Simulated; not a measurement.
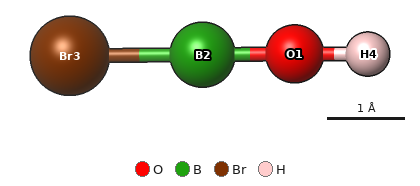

Fig. 1: The structure as given in the input (ball-and-stick view, seen on its broad side; atoms are numbered from 1 in the order of the input). Bond lengths as drawn: B–Br 1.75 Å, B–O 1.22 Å and H–O 0.96 Å.

# Molecular dynamics, with input and output: BHBrO (charge +1) (part 1 of 2)

System: BHBrO, charge +1.
Method: RKS BLYP-D4/def2-SVP.

Figures and captions count atoms from 1; the log counts them from 0 in places.

Input
```yaml
crystal:
  periodic: [false, false, false]
  atoms:
    - {symbol: O, position_ang: [-0.073110, 0.798410, -0.065090]}
    - {symbol: B, position_ang: [0.038480, -0.407780, 0.036700]}
    - {symbol: Br, position_ang: [0.201130, -2.143720, 0.184230]}
    - {symbol: H, position_ang: [-0.166500, 1.753100, -0.155850]}
basis:
  gaussian: {orbitals: def2-SVP}
total_charge: 1
hamiltonian: {xc: {name: BLYP}, dispersion: d4}
md: {n_steps: 60, timestep: 0.75, temperature: 300, ensemble: nve, seed: 939, initial_velocities: maxwell_boltzmann}
```

Hardware: 2 threads of Intel Xeon @ 2.50GHz, 180 GiB of memory available, shared host.

Launched with:
```bash
dft run in.yaml --threads 2 --pin off --events-out ev --progress --plain --max-ram 3481MiB
```

The program's output
```
Functional definition: BLYP
  name "BLYP"
  cite "Becke, Phys. Rev. A 38, 3098 (1988) doi:10.1103/PhysRevA.38.3098"
  cite "Lee, Yang & Parr, Phys. Rev. B 37, 785 (1988) doi:10.1103/PhysRevB.37.785"
  parameter beta = 0.0042
  parameter a = 0.04918
  parameter b = 0.132
  parameter c = 0.2533
  parameter d = 0.349
  exchange = b88_x(beta = beta)
  correlation = lyp_c(a = a, b = b, c = c, d = d)
700 factors; their error is unknown
mean field evaluation 1: about -72754.2913 eV, gradient 8.9e1 eV
mean field evaluation 2: about -72672.4765 eV, gradient 1.9e2 eV
mean field evaluation 4: about -72767.2052 eV, gradient 2.5e1 eV
mean field evaluation 8: about -72768.9686 eV, gradient 2.9e-2 eV
mean field -72768.90832627 eV, -2674.2080564527 hartree, gradient 3.1e-5 eV, S^2 0.000000; 0 other end points of the search recorded, 0 dependent functions left out
the calculation of the forces begins
reference -72768.90856753 eV, -2674.2080653189 hartree; 24, 24 occupied and 41, 41 virtual orbitals, 700 factors
md step     0: t =     0.00 fs  T =   300.0 K  F+E_penalty+E_count = -72769.03303738 eV  E_kin = 0.077556 eV  conserved = -72768.95548139 eV  (24 SCF iters)
these checks for a lower state are left out or cut short: starts, cluster_reference, orbital_swaps, neighbouring_geometries, increment
700 factors; their error is unknown
mean field evaluation 16: about -72768.9509 eV, gradient 1.6e0 eV
mean field -72768.89547109 eV, -2674.2075840336 hartree, gradient 3.7e-5 eV, S^2 0.000000; 0 other end points of the search recorded, 0 dependent functions left out
the calculation of the forces begins
reference -72768.89571161 eV, -2674.2075928727 hartree; 24, 24 occupied and 41, 41 virtual orbitals, 700 factors
md step     1: t =     0.75 fs  T =   255.6 K  F+E_penalty+E_count = -72769.02025325 eV  E_kin = 0.066087 eV  conserved = -72768.95416654 eV  (25 SCF iters, 3 dispersion substeps)
[... from here on the SCF iterations and repeated set-up lines of each step are left out, up to the last step ...]
md step     2: t =     1.50 fs  T =   206.8 K  F+E_penalty+E_count = -72769.00574273 eV  E_kin = 0.053456 eV  conserved = -72768.95228693 eV  (26 SCF iters, 3 dispersion substeps)
md step     3: t =     2.25 fs  T =   245.5 K  F+E_penalty+E_count = -72769.01619692 eV  E_kin = 0.063464 eV  conserved = -72768.95273295 eV  (26 SCF iters, 3 dispersion substeps)
md step     4: t =     3.00 fs  T =   349.9 K  F+E_penalty+E_count = -72769.04529889 eV  E_kin = 0.090459 eV  conserved = -72768.95483951 eV  (26 SCF iters, 3 dispersion substeps)
md step     5: t =     3.75 fs  T =   413.0 K  F+E_penalty+E_count = -72769.06243727 eV  E_kin = 0.106769 eV  conserved = -72768.95566816 eV  (24 SCF iters, 3 dispersion substeps)
md step     6: t =     4.50 fs  T =   382.5 K  F+E_penalty+E_count = -72769.05357284 eV  E_kin = 0.098880 eV  conserved = -72768.95469274 eV  (24 SCF iters, 3 dispersion substeps)
md step     7: t =     5.25 fs  T =   303.2 K  F+E_penalty+E_count = -72769.03163381 eV  E_kin = 0.078377 eV  conserved = -72768.95325668 eV  (25 SCF iters, 3 dispersion substeps)
md step     8: t =     6.00 fs  T =   253.8 K  F+E_penalty+E_count = -72769.01807971 eV  E_kin = 0.065617 eV  conserved = -72768.95246311 eV  (26 SCF iters, 3 dispersion substeps)
md step     9: t =     6.75 fs  T =   280.7 K  F+E_penalty+E_count = -72769.02525766 eV  E_kin = 0.072556 eV  conserved = -72768.95270211 eV  (26 SCF iters, 3 dispersion substeps)
md step    10: t =     7.50 fs  T =   369.8 K  F+E_penalty+E_count = -72769.04944984 eV  E_kin = 0.095611 eV  conserved = -72768.95383873 eV  (25 SCF iters, 3 dispersion substeps)
md step    11: t =     8.25 fs  T =   456.8 K  F+E_penalty+E_count = -72769.07324444 eV  E_kin = 0.118085 eV  conserved = -72768.95515905 eV  (25 SCF iters, 3 dispersion substeps)
md step    12: t =     9.00 fs  T =   472.7 K  F+E_penalty+E_count = -72769.07756655 eV  E_kin = 0.122204 eV  conserved = -72768.95536212 eV  (25 SCF iters, 3 dispersion substeps)
md step    13: t =     9.75 fs  T =   415.5 K  F+E_penalty+E_count = -72769.06119912 eV  E_kin = 0.107426 eV  conserved = -72768.95377271 eV  (25 SCF iters, 3 dispersion substeps)
md step    14: t =    10.50 fs  T =   371.4 K  F+E_penalty+E_count = -72769.04824676 eV  E_kin = 0.096002 eV  conserved = -72768.95224460 eV  (26 SCF iters, 3 dispersion substeps)
md step    15: t =    11.25 fs  T =   414.6 K  F+E_penalty+E_count = -72769.06031532 eV  E_kin = 0.107172 eV  conserved = -72768.95314369 eV  (25 SCF iters, 3 dispersion substeps)
md step    16: t =    12.00 fs  T =   500.9 K  F+E_penalty+E_count = -72769.08463317 eV  E_kin = 0.129492 eV  conserved = -72768.95514135 eV  (25 SCF iters, 3 dispersion substeps)
md step    17: t =    12.75 fs  T =   526.8 K  F+E_penalty+E_count = -72769.09182453 eV  E_kin = 0.136199 eV  conserved = -72768.95562600 eV  (24 SCF iters, 3 dispersion substeps)
md step    18: t =    13.50 fs  T =   458.3 K  F+E_penalty+E_count = -72769.07298450 eV  E_kin = 0.118488 eV  conserved = -72768.95449629 eV  (25 SCF iters, 3 dispersion substeps)
md step    19: t =    14.25 fs  T =   350.7 K  F+E_penalty+E_count = -72769.04377563 eV  E_kin = 0.090674 eV  conserved = -72768.95310201 eV  (27 SCF iters, 3 dispersion substeps)
md step    20: t =    15.00 fs  T =   281.6 K  F+E_penalty+E_count = -72769.02524584 eV  E_kin = 0.072800 eV  conserved = -72768.95244589 eV  (25 SCF iters, 3 dispersion substeps)
md step    21: t =    15.75 fs  T =   289.1 K  F+E_penalty+E_count = -72769.02759916 eV  E_kin = 0.074741 eV  conserved = -72768.95285815 eV  (25 SCF iters, 3 dispersion substeps)
md step    22: t =    16.50 fs  T =   349.3 K  F+E_penalty+E_count = -72769.04441753 eV  E_kin = 0.090308 eV  conserved = -72768.95410968 eV  (25 SCF iters, 3 dispersion substeps)
md step    23: t =    17.25 fs  T =   392.2 K  F+E_penalty+E_count = -72769.05671244 eV  E_kin = 0.101400 eV  conserved = -72768.95531239 eV  (25 SCF iters, 3 dispersion substeps)
md step    24: t =    18.00 fs  T =   357.3 K  F+E_penalty+E_count = -72769.04748255 eV  E_kin = 0.092370 eV  conserved = -72768.95511258 eV  (25 SCF iters, 3 dispersion substeps)
md step    25: t =    18.75 fs  T =   263.5 K  F+E_penalty+E_count = -72769.02138487 eV  E_kin = 0.068108 eV  conserved = -72768.95327710 eV  (25 SCF iters, 3 dispersion substeps)
md step    26: t =    19.50 fs  T =   206.9 K  F+E_penalty+E_count = -72769.00560888 eV  E_kin = 0.053479 eV  conserved = -72768.95212999 eV  (25 SCF iters, 3 dispersion substeps)
md step    27: t =    20.25 fs  T =   243.3 K  F+E_penalty+E_count = -72769.01633525 eV  E_kin = 0.062903 eV  conserved = -72768.95343223 eV  (25 SCF iters, 3 dispersion substeps)
md step    28: t =    21.00 fs  T =   309.0 K  F+E_penalty+E_count = -72769.03509861 eV  E_kin = 0.079886 eV  conserved = -72768.95521265 eV  (24 SCF iters, 3 dispersion substeps)
md step    29: t =    21.75 fs  T =   308.8 K  F+E_penalty+E_count = -72769.03516815 eV  E_kin = 0.079841 eV  conserved = -72768.95532755 eV  (25 SCF iters, 3 dispersion substeps)
md step    30: t =    22.50 fs  T =   227.3 K  F+E_penalty+E_count = -72769.01291248 eV  E_kin = 0.058768 eV  conserved = -72768.95414408 eV  (25 SCF iters, 3 dispersion substeps)
md step    31: t =    23.25 fs  T =   124.1 K  F+E_penalty+E_count = -72768.98502543 eV  E_kin = 0.032095 eV  conserved = -72768.95293087 eV  (25 SCF iters, 3 dispersion substeps)
md step    32: t =    24.00 fs  T =    67.8 K  F+E_penalty+E_count = -72768.96996970 eV  E_kin = 0.017517 eV  conserved = -72768.95245317 eV  (25 SCF iters, 3 dispersion substeps)
md step    33: t =    24.75 fs  T =    86.4 K  F+E_penalty+E_count = -72768.97523750 eV  E_kin = 0.022333 eV  conserved = -72768.95290485 eV  (26 SCF iters, 3 dispersion substeps)
md step    34: t =    25.50 fs  T =   153.7 K  F+E_penalty+E_count = -72768.99378648 eV  E_kin = 0.039733 eV  conserved = -72768.95405397 eV  (25 SCF iters, 3 dispersion substeps)
md step    35: t =    26.25 fs  T =   205.2 K  F+E_penalty+E_count = -72769.00816938 eV  E_kin = 0.053041 eV  conserved = -72768.95512858 eV  (25 SCF iters, 3 dispersion substeps)
md step    36: t =    27.00 fs  T =   187.0 K  F+E_penalty+E_count = -72769.00327455 eV  E_kin = 0.048338 eV  conserved = -72768.95493701 eV  (25 SCF iters, 3 dispersion substeps)
md step    37: t =    27.75 fs  T =   117.8 K  F+E_penalty+E_count = -72768.98367663 eV  E_kin = 0.030449 eV  conserved = -72768.95322794 eV  (25 SCF iters, 3 dispersion substeps)
md step    38: t =    28.50 fs  T =    88.4 K  F+E_penalty+E_count = -72768.97492397 eV  E_kin = 0.022850 eV  conserved = -72768.95207417 eV  (25 SCF iters, 3 dispersion substeps)
md step    39: t =    29.25 fs  T =   155.0 K  F+E_penalty+E_count = -72768.99332525 eV  E_kin = 0.040074 eV  conserved = -72768.95325127 eV  (25 SCF iters, 3 dispersion substeps)
md step    40: t =    30.00 fs  T =   259.3 K  F+E_penalty+E_count = -72769.02209945 eV  E_kin = 0.067024 eV  conserved = -72768.95507533 eV  (25 SCF iters, 3 dispersion substeps)
md step    41: t =    30.75 fs  T =   304.3 K  F+E_penalty+E_count = -72769.03404815 eV  E_kin = 0.078677 eV  conserved = -72768.95537153 eV  (26 SCF iters, 3 dispersion substeps)
md step    42: t =    31.50 fs  T =   266.0 K  F+E_penalty+E_count = -72769.02307165 eV  E_kin = 0.068771 eV  conserved = -72768.95430093 eV  (25 SCF iters, 3 dispersion substeps)
md step    43: t =    32.25 fs  T =   197.8 K  F+E_penalty+E_count = -72769.00420733 eV  E_kin = 0.051133 eV  conserved = -72768.95307466 eV  (25 SCF iters, 3 dispersion substeps)
md step    44: t =    33.00 fs  T =   168.5 K  F+E_penalty+E_count = -72768.99607875 eV  E_kin = 0.043556 eV  conserved = -72768.95252256 eV  (25 SCF iters, 3 dispersion substeps)
md step    45: t =    33.75 fs  T =   210.3 K  F+E_penalty+E_count = -72769.00729626 eV  E_kin = 0.054379 eV  conserved = -72768.95291766 eV  (24 SCF iters, 3 dispersion substeps)
md step    46: t =    34.50 fs  T =   300.2 K  F+E_penalty+E_count = -72769.03168163 eV  E_kin = 0.077607 eV  conserved = -72768.95407495 eV  (25 SCF iters, 3 dispersion substeps)
md step    47: t =    35.25 fs  T =   373.2 K  F+E_penalty+E_count = -72769.05168248 eV  E_kin = 0.096471 eV  conserved = -72768.95521112 eV  (25 SCF iters, 3 dispersion substeps)
md step    48: t =    36.00 fs  T =   372.4 K  F+E_penalty+E_count = -72769.05133693 eV  E_kin = 0.096282 eV  conserved = -72768.95505539 eV  (25 SCF iters, 3 dispersion substeps)
md step    49: t =    36.75 fs  T =   315.3 K  F+E_penalty+E_count = -72769.03480042 eV  E_kin = 0.081505 eV  conserved = -72768.95329534 eV  (26 SCF iters, 3 dispersion substeps)
md step    50: t =    37.50 fs  T =   295.1 K  F+E_penalty+E_count = -72769.02839233 eV  E_kin = 0.076299 eV  conserved = -72768.95209366 eV  (25 SCF iters, 3 dispersion substeps)
md step    51: t =    38.25 fs  T =   370.5 K  F+E_penalty+E_count = -72769.04909655 eV  E_kin = 0.095777 eV  conserved = -72768.95331926 eV  (25 SCF iters, 3 dispersion substeps)
md step    52: t =    39.00 fs  T =   480.7 K  F+E_penalty+E_count = -72769.07946529 eV  E_kin = 0.124271 eV  conserved = -72768.95519420 eV  (25 SCF iters, 3 dispersion substeps)
md step    53: t =    39.75 fs  T =   525.9 K  F+E_penalty+E_count = -72769.09144929 eV  E_kin = 0.135968 eV  conserved = -72768.95548161 eV  (25 SCF iters, 3 dispersion substeps)
md step    54: t =    40.50 fs  T =   481.4 K  F+E_penalty+E_count = -72769.07885740 eV  E_kin = 0.124460 eV  conserved = -72768.95439724 eV  (25 SCF iters, 3 dispersion substeps)
md step    55: t =    41.25 fs  T =   400.8 K  F+E_penalty+E_count = -72769.05678844 eV  E_kin = 0.103604 eV  conserved = -72768.95318419 eV  (25 SCF iters, 3 dispersion substeps)
md step    56: t =    42.00 fs  T =   352.0 K  F+E_penalty+E_count = -72769.04363697 eV  E_kin = 0.090993 eV  conserved = -72768.95264374 eV  (25 SCF iters, 3 dispersion substeps)
md step    57: t =    42.75 fs  T =   367.0 K  F+E_penalty+E_count = -72769.04787659 eV  E_kin = 0.094868 eV  conserved = -72768.95300857 eV  (25 SCF iters, 3 dispersion substeps)
md step    58: t =    43.50 fs  T =   424.5 K  F+E_penalty+E_count = -72769.06383984 eV  E_kin = 0.109746 eV  conserved = -72768.95409343 eV  (26 SCF iters, 3 dispersion substeps)
md step    59: t =    44.25 fs  T =   463.7 K  F+E_penalty+E_count = -72769.07506914 eV  E_kin = 0.119886 eV  conserved = -72768.95518318 eV  (26 SCF iters, 3 dispersion substeps)
these checks for a lower state are left out or cut short: starts, cluster_reference, orbital_swaps, neighbouring_geometries, increment
700 factors; their error is unknown
mean field -72768.94248259 eV, -2674.2093116745 hartree, gradient 3.3e-5 eV, S^2 0.000000; 0 other end points of the search recorded, 0 dependent functions left out
the calculation of the forces begins
reference -72768.94271988 eV, -2674.2093203945 hartree; 24, 24 occupied and 41, 41 virtual orbitals, 700 factors
700 factors; their error is unknown
mean field evaluation 352: about -72754.5817 eV, gradient 8.8e1 eV
mean field -72768.94248259 eV, -2674.2093116745 hartree, gradient 3.3e-5 eV, S^2 0.000000; 1 other end points of the search recorded, 0 dependent functions left out
the calculation of the forces begins
reference -72768.94271988 eV, -2674.2093203945 hartree; 24, 24 occupied and 41, 41 virtual orbitals, 700 factors
md step    60: t =    45.00 fs  T =   430.0 K  F+E_penalty+E_count = -72769.06624555 eV  E_kin = 0.111159 eV  conserved = -72768.95508659 eV  (26 SCF iters, 3 dispersion substeps)
```

Timing: the run behind this (4 atoms in its input) needed 93 s of wall time on 2 threads of Intel Xeon at 2.5 GHz. The machine was shared, so the time is rough. The program was a development build.
